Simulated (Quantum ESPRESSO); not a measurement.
# O K ELNES/XANES of LiCuO2 (Pnnm) from DFT, part 3 of 4

What does one-electron theory with a core hole give for the O K edge of LiCuO2 (Pnnm)?

Quantum ESPRESSO 7.5; X-ray absorption near-edge structure, plane-wave PAW PBEsol+U, one-electron final states by a Lanczos continued fraction.

So far. Step 2 (The field without a hole): The mesh shows a gap of 0.85 eV, so the hole is first treated in a charged cell, without the excited electron. Step 3 (Spectrum without a core hole, O atom 3): Main maxima below 24 eV (height): 0.4 eV (3.25), 10.4 eV (2.45), 11.6 eV (2.05), 16.8 eV (1.05), 19.5 eV (0.70) and 23.9 eV (0.71). A K edge sees empty p states; the first features are O p mixed into the empty d states of the Cu neighbours, and the broad ones above probably into the cations' higher empty bands.

## 8. Spectrum with FCH, O atom 3

The Lanczos recursion gives the spectrum without computing empty bands; each polarisation needs a run of its own on the full k mesh. xe0 is set between filled and empty states, and states below it are cut. The file of filecore holds the core orbital, taken from the hole-free data set.

The input, xspectra.in:

```
&input_xspectra
   calculation='xanes_dipole', edge='K'
   prefix='x', outdir='tmp', xiabs=3, xe0=5.7448
   xonly_plot=.false., x_save_file='xanes.sav'
   xniter=3000, xcheck_conv=20, xerror=0.005
   xcoordcrys=.false., xepsilon(1)=1, xepsilon(2)=0, xepsilon(3)=0
/
&plot
   xnepoint=413, xemin=-10, xemax=45, terminator=.true., cut_occ_states=.true.
   xgamma=0.4
/
&pseudos
   filecore='../O.wfc'
/
&cut_occ
   cut_desmooth=0.1, cut_stepl=0.05, cut_stepu=0.05, cut_ierror=1e-5
/
5 5 5 0 0 0
```

xspectra_1.in, as its differences from xspectra.in of step 8:

```diff
@@ -5,3 +5,3 @@
    xniter=3000, xcheck_conv=20, xerror=0.005
-   xcoordcrys=.false., xepsilon(1)=1, xepsilon(2)=0, xepsilon(3)=0
+   xcoordcrys=.false., xepsilon(1)=0, xepsilon(2)=1, xepsilon(3)=0
 /
```

xspectra_2.in, as its differences from xspectra_1.in of step 8:

```diff
@@ -5,3 +5,3 @@
    xniter=3000, xcheck_conv=20, xerror=0.005
-   xcoordcrys=.false., xepsilon(1)=0, xepsilon(2)=1, xepsilon(3)=0
+   xcoordcrys=.false., xepsilon(1)=0, xepsilon(2)=0, xepsilon(3)=1
 /
```

On the command line:

```
> OMP_NUM_THREADS=1 mpirun --oversubscribe --bind-to none -np 4 xspectra.x -nk 4 -in xspectra.in > xspectra.out
```

The program printed:

```text
     [... banner and references ...]
Reading input_file

     calculation: xanes_dipole

     xepsilon  [cartesian coordinates]:   1.000000   0.000000   0.000000

     xonly_plot: FALSE
        => complete calculation: Lanczos + spectrum plot

     filecore (core-wavefunction file): ../O.wfc

     main plot parameters:
        cut_occ_states: TRUE
        gamma_mode:  constant
        -> using xgamma [eV]:  0.40
        xemin [eV]: -10.00
        xemax [eV]:  45.00
        xnepoint:  413
        xe0 [eV]:   5.744800 (energy zero read in input file)

     WARNING: variable ef_r is obsolete

                      Reading SCF save directory: x.save

     tmp/x.save/

     Exchange-correlation= PBESOL
                           (   1   4  10   8   0   0   0)

     G-vector sticks info

                           Getting the Fermi energy

     From SCF save directory (spin polarized work):
        ehomo [eV]:    5.5705 (highest occupied level:max of up and down)
        elumo [eV]:    5.9190 (lowest occupied level:min of up and down)
        ef    [eV]:    5.5705

     -> ef (in eV) will be written in x_save_file

                           Energy zero of the spectrum

     -> ef will NOT be used as energy zero of the spectrum
       (because xe0 read in input file)

     G-vector sticks info

     bravais-lattice index     =            0
     lattice parameter (alat)  =      10.4169  a.u.
     unit-cell volume          =    1022.5284 (a.u.)^3
     number of atoms/cell      =           16
     number of atomic types    =            5
     number of electrons       =       104.00
     number of Kohn-Sham states=           64
     kinetic-energy cutoff     =      50.0000  Ry
     charge density cutoff     =     360.0000  Ry
     Exchange-correlation= PBESOL
                           (   1   4  10   8   0   0   0)
     Hubbard projectors: ortho-atomic
     Hubbard parameters of DFT+U (Dudarev formulation) in eV:
     U(Cu-3d) =  5.0000
     U(Cu2-3d) =  5.0000

     Internal variables: lda_plus_u =T, lda_plus_u_kind = 0

     Internal variables: orbital_resolved =F, hub_pot_fix =F, apply_U = F

     celldm(1)=  10.416854  celldm(2)=   0.000000  celldm(3)=   0.000000
     celldm(4)=   0.000000  celldm(5)=   0.000000  celldm(6)=   0.000000

     crystal axes: (cart. coord. in units of alat)
               a(1) = (   0.000000   0.000000   1.000000 )
               a(2) = (   0.934154   0.000000   0.500000 )
               a(3) = (   0.000000   0.968383   0.500000 )

     reciprocal axes: (cart. coord. in units 2 pi/alat)
               b(1) = ( -0.535244 -0.516325  1.000000 )
               b(2) = (  1.070488  0.000000  0.000000 )
               b(3) = (  0.000000  1.032649  0.000000 )

     PseudoPot. #1 for Cu:     Pseudo is Projector augmented-wave + core cor, Zval = 11.0

     PseudoPot. #2 for Cu:     Pseudo is Projector augmented-wave + core cor, Zval = 11.0

     ../pp/O.pbesol-n-kjpaw-1sch.UPF
     Pseudo is Projector augmented-wave + core cor, Zval =  7.0
     Shape of augmentation charge: PSQ
     Using radial grid of 1095 points,  4 beta functions with:
                l(1) =   0
                l(2) =   0
                l(3) =   1
                l(4) =   1
     Q(r) pseudized with 0 coefficients

     ../pp/O.pbesol-n-kjpaw.UPF
     Pseudo is Projector augmented-wave + core cor, Zval =  6.0
     Shape of augmentation charge: PSQ
     Using radial grid of 1095 points,  4 beta functions with:
                l(1) =   0
                l(2) =   0
                l(3) =   1
                l(4) =   1
     Q(r) pseudized with 0 coefficients

     PseudoPot. #5 for Li:     Pseudo is Projector augmented-wave, Zval =  3.0

     atomic species   valence    mass     pseudopotential
     Cu               11.00     1.00000     Cu( 1.00)
     Cu2              11.00     1.00000     Cu( 1.00)
     O0                7.00     1.00000     O ( 1.00)
     O                 6.00     1.00000     O ( 1.00)
     Li                3.00     1.00000     Li( 1.00)

     Starting magnetic structure
[...]
Tr[ns(  4)] (up, down, total) =   4.60797  4.60748  9.21545
     Atomic magnetic moment for atom   4 =   0.00049
     SPIN  1
     eigenvalues:
[...]
eigenvectors (columns):
[...]
occupation matrix ns (before diag.):
[...]
SPIN  2
     eigenvalues:
[...]
eigenvectors (columns):
[...]
occupation matrix ns (before diag.):
[...]
-0.000  0.165  0.875 -0.000 -0.000
      -0.005 -0.000 -0.000  0.996  0.007
       0.016 -0.000 -0.000  0.007  0.973

     Number of occupied Hubbard levels =   36.9248

     Atomic wfc used for Hubbard projectors are orthogonalized

     Starting wfcs are   88 atomic wfcs
     Checking if some PAW data can be deallocated...

               Reading core wavefunction file for the absorbing atom

     ../O.wfc successfully read

                              Attributing the PAW radii
                     for the absorbing atom [units: Bohr radius]

        PAW proj 1: r_paw(l= 0)= 1.95  (1.5*r_cut)
        PAW proj 2: r_paw(l= 0)= 1.95  (1.5*r_cut)
        PAW proj 3: r_paw(l= 1)= 2.03  (1.5*r_cut)
        PAW proj 4: r_paw(l= 1)= 2.03  (1.5*r_cut)

        NB: The calculation will not necessary use all these r_paw values.
            - For a edge in the electric-dipole approximation,
              only the r_paw(l=1) values are used.
            - For a K edge in the electric-quadrupole approximation,
              only the r_paw(l=2) values are used.

            - For a L2 or L3 edge in the electric-quadrupole approximation,

              all projectors (s, p and d) are used.

                          Starting XANES calculation
                     in the electric dipole approximation

     Method of calculation based on the Lanczos recursion algorithm
        - STEP 1: Construction of a kpoint-dependent Lanczos basis,
          in which the Hamiltonian is tridiagonal (each 'iter'
          corresponds to the calculation of one more Lanczos vector)
        - STEP 2: Calculation of the cross-section as a continued fraction
          averaged over the k-points.

     ... Begin STEP 1 ...

        Radial transition matrix element(s) used in the calculation of the
        initial vector of the Lanczos basis (|tilde{phi}_abs> normalized)
        | For PAW proj. (l=1) #1: radial matrix element =   0.159558625
        | For PAW proj. (l=1) #2: radial matrix element =   0.204266769

NB: the    63 k-point are not all listed below because npool=  4
        |-------------------------------------------------------------
        ! k-point #     1:  ( 0.0000,  0.0000,  0.0000),  0.0080,   1
        |-------------------------------------------------------------
 okvan= T
        |   Norm of the initial Lanczos vector: 0.11040289E+00
        |   Estimated error at iter     20:   1.00518830
        |   Estimated error at iter     40:   0.56692168
        |   Estimated error at iter     60:   0.46549948
        |   Estimated error at iter     80:   0.35145106
        |   Estimated error at iter    100:   0.20412235
[...]
!   => CONVERGED at iter    400 with error=  0.00422562
        |-------------------------------------------------------------
        ! k-point #     2:  ( 0.0000,  0.2065,  0.0000),  0.0080,   1
        |-------------------------------------------------------------
 okvan= T
        |   Norm of the initial Lanczos vector: 0.11039073E+00
[...]
!   => CONVERGED at iter    400 with error=  0.00390301
        |-------------------------------------------------------------
     [... 60 further k-points ...]
        ! k-point #    63:  ( 0.2141,  0.2065,  0.4000),  0.0080,   1
        |-------------------------------------------------------------
 okvan= T
        |   Norm of the initial Lanczos vector: 0.11038219E+00
[...]
|   Estimated error at iter    380:   0.00972430
        |   Estimated error at iter    400:   0.00705021
        |   Estimated error at iter    420:   0.00902589
        !   => CONVERGED at iter    440 with error=  0.00204155

     Results of STEP 1 successfully written in x_save_file
     x_save_file name:
     ->  xanes.sav
     x_save_file version:  2

     ... End STEP 1 ...

     ... Begin STEP 2 ...

     The spectrum is calculated using the following parameters:
        xe0 [eV]:    5.7448
        the occupied states are elimintate from the spectrum
        xemin [eV]: -10.00
        xemax [eV]:  45.00
        xnepoint:  413
        constant broadening parameter [eV]:    0.400
        Core level energy [eV]:  -543.1
         (from electron binding energy of neutral atoms in X-ray data booklet)

     Cross-section successfully written in xanes.dat

     ... End STEP 2 ...

                                END JOB XSpectra
```

Elapsed: 13 min, on 4 MPI ranks of Arm Neoverse V1, shared host; peak memory 0.21 GiB; 50 min of CPU time.

The O K spectrum, O atom 3, full core hole (charged cell) (energy from the lowest empty level; intensity scaled to a mean of 1 over the first 20 eV; the points at xe0, where the cut of filled states can leave a spike, are interpolated; polarised curves are means over the symmetry-equivalent atoms):

```
E (eV)  isotropic  ε ∥ x  ε ∥ y  ε ∥ z
  -2.0       0.08   0.08   0.06   0.10
  -0.5       0.50   0.56   0.35   0.58
   1.0       0.87   0.56   0.40   1.64
   2.5       0.13   0.11   0.08   0.18
   4.0       0.10   0.10   0.09   0.12
   5.5       0.23   0.23   0.22   0.25
   7.0       0.94   1.01   0.88   0.92
   8.5       2.03   2.40   1.96   1.71
  10.0       2.25   2.47   2.10   2.19
  11.5       1.84   1.33   1.72   2.46
  13.0       1.24   1.04   0.83   1.84
  14.5       0.72   0.79   0.53   0.83
  16.0       0.84   0.72   0.90   0.92
  17.5       0.89   0.64   1.11   0.92
  19.0       0.51   0.68   0.33   0.52
  20.5       0.69   0.87   0.32   0.88
  22.0       0.46   0.54   0.41   0.41
  23.5       0.61   0.70   0.54   0.59
  25.0       0.77   0.79   0.80   0.72
  26.5       0.72   0.83   0.77   0.56
  28.0       0.71   0.81   0.86   0.46
  29.5       1.01   0.92   1.53   0.59
  31.0       0.85   0.81   1.11   0.64
```

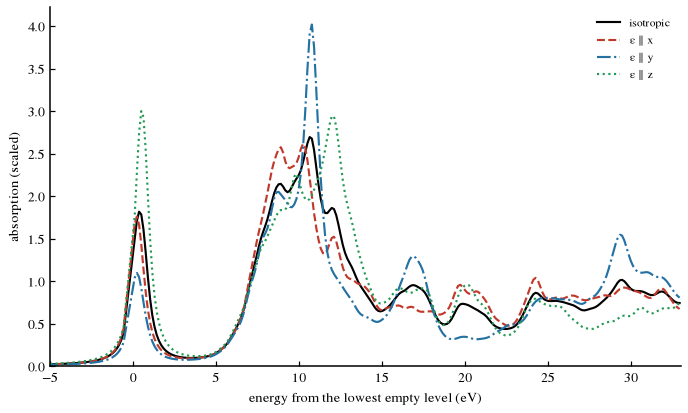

The O K edge, O atom 3, full core hole (charged cell): main maxima at 8.9, 10.7 and 12.0 eV.

Main maxima below 24 eV (height): 0.4 eV (1.82), 8.9 eV (2.15), 10.7 eV (2.70), 12.0 eV (1.86), 16.9 eV (0.96) and 19.9 eV (0.74). 

The hole costs E(hole) − E(ground) = 528.42 eV, and the lowest empty level of the hole cell lies at 5.92 eV, which puts the zero at 534.34 eV. One term is added: -8.91 eV, since the hole is spin-paired here and a spin-polarised one costs that much less in the free atom (computed apart). The photon energy is then 525.43 eV. The functional and the charged cell's background leave an error in such absolute values: in the free atom PBEsol prices this hole 2.1 eV below PBE (computed apart), and PBE is itself good to a few eV.

## 9. Another broadening

The final state's lifetime shortens with energy, so measured features broaden above the edge; the saved Lanczos coefficients are redrawn with a width that grows.

The input, xspectra_plot.in:

```
&input_xspectra
   calculation='xanes_dipole', edge='K'
   prefix='x', outdir='tmp', xiabs=3, xe0=5.7448
   xonly_plot=.true., x_save_file='xanes.sav'
   xniter=3000, xcheck_conv=20, xerror=0.005
   xcoordcrys=.false., xepsilon(1)=1, xepsilon(2)=0, xepsilon(3)=0
/
&plot
   xnepoint=413, xemin=-10, xemax=45, terminator=.true., cut_occ_states=.true.
   gamma_mode='variable', gamma_energy(1)=4, gamma_energy(2)=25, gamma_value(1)=0.3, gamma_value(2)=2.5
/
&pseudos
   filecore='../O.wfc'
/
&cut_occ
   cut_desmooth=0.1, cut_stepl=0.05, cut_stepu=0.05, cut_ierror=1e-5
/
5 5 5 0 0 0
```

On the command line:

```
> OMP_NUM_THREADS=1 xspectra.x -in xspectra_plot.in > xspectra_plot.out
```

The program printed:

```text
     [... banner and references ...]
Reading input_file
     -------------------------------------------------------------------------

     calculation: xanes_dipole

     xonly_plot: TRUE
        => only the spectrum plot

     main plot parameters:
        cut_occ_states: TRUE
        gamma_mode:  variable
        -> first, constant up to point ( 4.00, 0.30) [eV]
        -> then, linear up to point (25.00, 2.50) [eV]
        -> finally, constant up to xemax
        xemin [eV]: -10.00
        xemax [eV]:  45.00
        xnepoint:  413
[...]
xemin [eV]: -10.00
        xemax [eV]:  45.00
        xnepoint:  413
        energy-dependent broadening parameter:
         -> first, constant up to point ( 4.00, 0.30) [eV]
         -> then, linear up to point (25.00, 2.50) [eV]
         -> finally, constant up to xemax
        Core level energy [eV]:  -543.1
         (from electron binding energy of neutral atoms in X-ray data booklet)

     Cross-section successfully written in xanes.dat

     -------------------------------------------------------------------------
                                END JOB XSpectra
     -------------------------------------------------------------------------
[key lines of the parts left out:]
Fermi level [eV]:   5.5705
```

Elapsed: 10 s, on 1 MPI rank; peak memory 0.05 GiB.

With a Lorentzian half width 0.3 eV up to 4 eV, rising linearly to 2.5 eV at 25 eV, the maxima are 0.4 eV (2.23) and 10.4 eV (2.13).

## 10. Supercell with XCH, O atom 3

The holes are 5.5 Å apart. The excited electron is kept in the cell, where it fills the lowest empty states and screens the hole.

Changed against the first core-hole run: core hole to XCH.

The input, scf.in:

```
&control
   calculation='scf', prefix='x', pseudo_dir='../pp', outdir='tmp', tprnfor=.true.
/
&system
   ibrav=0, nat=16, ntyp=5, nbnd=65
   ecutwfc=50, ecutrho=360
   occupations='smearing', smearing='gaussian', degauss=0.003
   nspin=2
   starting_magnetization(1)=0.10
   starting_magnetization(2)=-0.10
/
&electrons
   conv_thr=1.6e-07, electron_maxstep=120
   mixing_beta=0.3, mixing_mode='local-TF'
/
ATOMIC_SPECIES
Cu 1.0 Cu.pbesol-dn-kjpaw.UPF
Cu2 1.0 Cu.pbesol-dn-kjpaw.UPF
O0 1.0 O.pbesol-n-kjpaw-1sch.UPF
O 1.0 O.pbesol-n-kjpaw.UPF
Li 1.0 Li.pbesol-sl-kjpaw.UPF
CELL_PARAMETERS angstrom
  0.00000000 0.00000000 5.51236200
  5.14939400 0.00000000 2.75618100
  0.00000000 5.33807800 2.75618100
ATOMIC_POSITIONS crystal
Cu   0.50000000 0.50000000 0.50000000
Cu   0.00000000 0.50000000 0.50000000
Cu2  0.25000000 0.00000000 0.00000000
Cu2  0.75000000 0.00000000 0.00000000
O0   0.91999200 0.30360100 0.35641500
O    0.41999200 0.30360100 0.35641500
O    0.52640700 0.80360100 0.14358500
O    0.02640700 0.80360100 0.14358500
O    0.58000800 0.69639900 0.64358500
O    0.08000800 0.69639900 0.64358500
O    0.47359300 0.19639900 0.85641500
O    0.97359300 0.19639900 0.85641500
Li   0.00000000 0.50000000 0.00000000
Li   0.50000000 0.50000000 0.00000000
Li   0.75000000 0.00000000 0.50000000
Li   0.25000000 0.00000000 0.50000000
K_POINTS automatic
4 4 4 0 0 0
HUBBARD (ortho-atomic)
U Cu-3d 5
U Cu2-3d 5
```

On the command line:

```
> OMP_NUM_THREADS=1 mpirun --oversubscribe --bind-to none -np 4 pw.x -nk 4 -in scf.in > scf.out
```

The program printed:

```text
     [... banner and references ...]
[banner, memory and clock lines left out]
using ibrav=0 with symmetry is DISCOURAGED, use correct ibrav instead

     G-vector sticks info

     bravais-lattice index     =            0
     lattice parameter (alat)  =      10.4169  a.u.
     unit-cell volume          =    1022.5284 (a.u.)^3
     number of atoms/cell      =           16
     number of atomic types    =            5
     number of electrons       =       105.00
     number of Kohn-Sham states=           65
     kinetic-energy cutoff     =      50.0000  Ry
     charge density cutoff     =     360.0000  Ry
     scf convergence threshold =      1.6E-07
     mixing beta               =       0.3000
     number of iterations used =            8  local-TF  mixing
     Exchange-correlation= SLA  PW   PSX  PSC
                           (   1   4  10   8   0   0   0)
     Hubbard projectors: ortho-atomic
     Hubbard parameters of DFT+U (Dudarev formulation) in eV:
     U(Cu-3d) =  5.0000
     U(Cu2-3d) =  5.0000

     Internal variables: lda_plus_u =T, lda_plus_u_kind = 0

     Internal variables: orbital_resolved =F, hub_pot_fix =F, apply_U = F

     celldm(1)=  10.416854  celldm(2)=   0.000000  celldm(3)=   0.000000
     celldm(4)=   0.000000  celldm(5)=   0.000000  celldm(6)=   0.000000

     crystal axes: (cart. coord. in units of alat)
               a(1) = (   0.000000   0.000000   1.000000 )
               a(2) = (   0.934154   0.000000   0.500000 )
               a(3) = (   0.000000   0.968383   0.500000 )

     reciprocal axes: (cart. coord. in units 2 pi/alat)
[...]
k = 0.0000 0.0000 0.0000 (  6137 PWs)   bands (ev):

   -37.4681 -37.2578 -37.2331 -36.9599 -15.0391 -12.1245 -11.2908 -11.0467
   -11.0078 -10.8729 -10.7315 -10.6121  -1.7241  -1.6070  -0.7842  -0.7258
    -0.4730  -0.0766   0.2427   0.2547   0.4060   0.7051   1.0445   1.2690
[...]
5.0493   5.1307   5.2922   5.7522   6.2200   6.7679   6.8387   7.5165
    10.7392  13.5679  13.9543  14.0729  14.3003  14.9057  14.9090  16.0773
    16.4157

     [... bands of 47 further k-points ...]

     the Fermi energy is     6.3645 ev

!    total energy              =   -1240.83983993 Ry
     total all-electron energy =    -14449.526097 Ry
     estimated scf accuracy    <       0.00000013 Ry
     smearing contrib. (-TS)   =      -0.00010064 Ry
     internal energy E=F+TS    =   -1240.83973929 Ry

     The total energy is F=E-TS. E is the sum of the following terms:
     one-electron contribution =    -315.73047025 Ry
     hartree contribution      =     248.69806253 Ry
     xc contribution           =    -251.03209179 Ry
     ewald contribution        =    -504.62351710 Ry
     Hubbard energy            =       0.34690729 Ry
     one-center paw contrib.   =    -418.49862997 Ry

     total magnetization       =     1.00 Bohr mag/cell
     absolute magnetization    =     1.17 Bohr mag/cell

     convergence has been achieved in  18 iterations

     Forces acting on atoms (cartesian axes, Ry/au):

     atom    1 type  1   force =     0.03482729    0.02546883   -0.04891283
     atom    2 type  1   force =     0.03482729    0.02546883    0.04891283
     atom    3 type  2   force =    -0.02062902   -0.02412903    0.00000000
[...]
atom   15 type  5   force =    -0.01069492    0.00408882   -0.01488836
     atom   16 type  5   force =    -0.01069492    0.00408882    0.01488836

     Total force =     0.124512     Total SCF correction =     0.000742

     XML data file, charge density, pseudopotentials, collected wavefunctions
```

Elapsed: 5.3 min, on 4 MPI ranks; peak memory 0.39 GiB; 21 min of CPU time.

Energy with the hole: -196595.818 eV, cores included.

## 11. Excitation energy, O atom 3

With the excited electron kept in the cell the system stays neutral, and the energy difference is an excitation energy by itself. In a small cell that electron takes up a good share of the lowest empty band, or all of one, which shifts the value from the true onset.

The total-energy difference is 534.51 eV. With the free-atom term of -8.91 eV for this edge, the photon energy is 525.60 eV.

(Part 3 of 4 ends here.)

[Banner, clock and machine lines of the logs are left out without a mark of their own.]

[Logs are printed without paths, hosts, clocks, repeated set-up lines and the standing remarks that a program may print on its own settings, such as how far it seeks lower states.]

[Hosts, paths, dates, database ids (printed as entryN), source tags and the programs' standing remarks are cut or masked in the printed files.]

[Lists of maxima count a maximum above −3 eV only where it reaches 4 % of the highest in the window and stands out from its surroundings by 2 % of it (1.5 % where it reaches 55 %); shoulders and weaker maxima are passed over, and of the rest the first, up to two pre-edge ones and the few strongest are named.]
